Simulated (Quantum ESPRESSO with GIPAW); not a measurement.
# KH₂PO₄: what parts the ¹⁷O shieldings of O(2) and O(1)

KH₂PO₄, orthorhombic, space group Fdd2 (No. 43). GIPAW with PBEsol, as programmed for Quantum ESPRESSO, gave the shielding tensors, after the atoms had been relaxed in the given cell. The method adds up four parts: the currents of the core electrons, of the valence electrons as smooth waves, and two corrections for what these waves miss close to the nucleus, one diamagnetic and one paramagnetic.

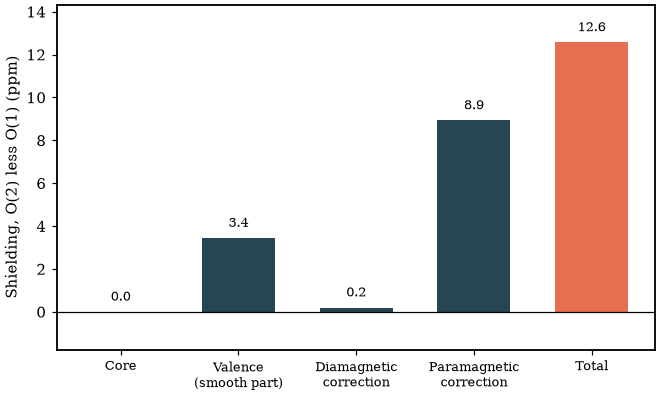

| site | neighbours | core | valence | diamagnetic corr. | paramagnetic corr. | shielding (ppm) |
| --- | --- | --- | --- | --- | --- | --- |
| O(1) | one P and two K at 1.54 to 2.84 Å | 270.5 | 38.7 | 17.8 | −188.4 | 138.5 |
| O(2) | the oxygen of a hydroxyl group | 270.5 | 42.1 | 18.0 | −179.5 | 151.1 |

O(2) is shielded by 12.6 ppm more than O(1). Most of this, 8.9 ppm, comes from the paramagnetic correction. The core, though it shields strongly, is taken from the free atom and drops out of the difference. Paramagnetic currents need empty states that the field can mix in, so they answer to bonding far more than diamagnetic ones do. NMR of KH₂PO₄ has been measured on another structure (I4̄2d).

Values given without a source come from calculations.

The run (Quantum ESPRESSO's gipaw.x, NMR shieldings, PBEsol, KPH2O4, 16 atoms, k-mesh 3×3×3, cutoff 55 Ry) took 6.3 min on 4 MPI ranks of Intel Xeon 6975P-C (Granite Rapids), shared host. The earlier runs whose files it reads are not counted.

[This study's Quantum ESPRESSO runs used a patched development version (8.0dev).]
